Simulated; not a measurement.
# F on the O site in BaZrO₃: how the atoms around it move

F on the O site in BaZrO₃, a crystal with space group Pm3̄m: charge state +1, in a supercell of 40 atoms. The atoms were relaxed with PBEsol.

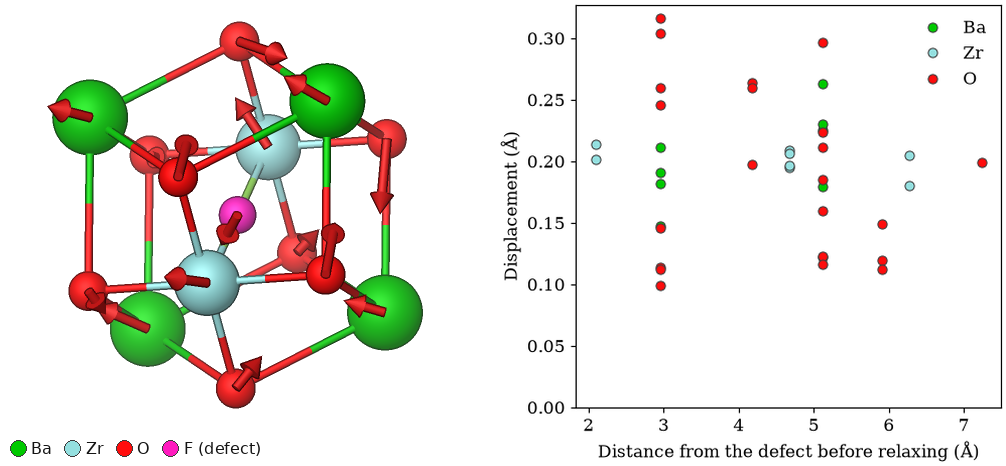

Left: the surroundings of the defect before relaxing, with arrows 5 times as long as the displacements. Right: how far each other atom moves.

The nearest neighbours of the F atom are two Zr. Their distance from it grows from 2.09 to 2.23 Å on average. They don't all do so alike: afterwards they lie between 2.16 and 2.29 Å away. Most of their motion is sideways. F itself leaves the site's centre by 0.17 Å. The largest displacement of another atom is 0.32 Å; beyond 4.2 Å, half the shortest distance between a defect and its periodic image, no atom moves by more than 0.30 Å.

Measured cost: 57 s on 2 threads of Arm Neoverse V2, shared host (relaxation of atoms, PBEsol, Ba8Zr8O23F, 40 atoms, charge +1, k-mesh 1×1×1, cutoff 420 eV).
